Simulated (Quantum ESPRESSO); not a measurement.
# Electron bands of AlP

AlP (space group P6₃mc, No. 186), with a = 3.938 Å and c = 6.267 Å. The plot shows bands taken from a PBEsol calculation by Quantum ESPRESSO (a plane-wave cutoff of 544 eV and 6 × 6 × 4 k-points). Dots are the computed points. Zero is the top of the valence band.

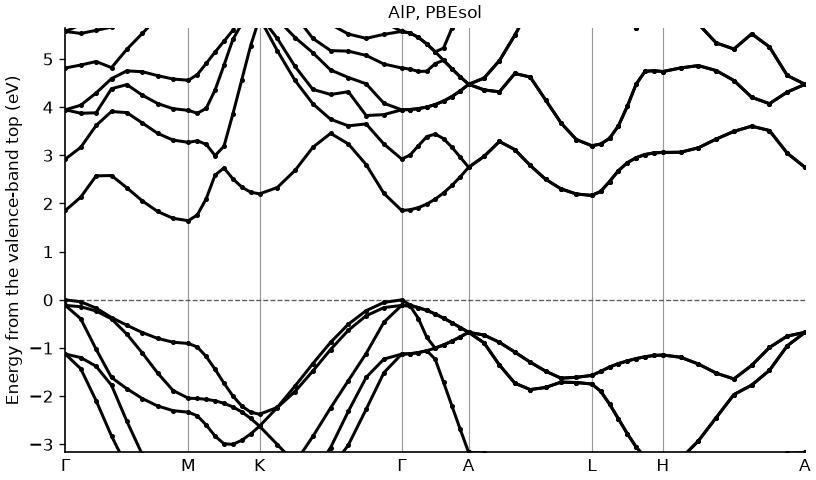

On the lines shown, the highest filled state is at Γ, the lowest empty one at M. That makes an indirect gap of 1.64 eV. Vertical transitions start at 1.85 eV, at Γ. PBEsol as a rule gives too small a gap, so the measured one is probably larger. This is not the usual form of AlP, which has the space group F4̄3m.

Measured cost: 20 s on 4 MPI ranks of Arm Neoverse V1, shared host (Quantum ESPRESSO's pw.x, bands at fixed density, PBEsol, AlP, 4 atoms, cutoff 40 Ry). The earlier runs whose files it reads are not counted.

[This study's Quantum ESPRESSO runs used version 7.5.]
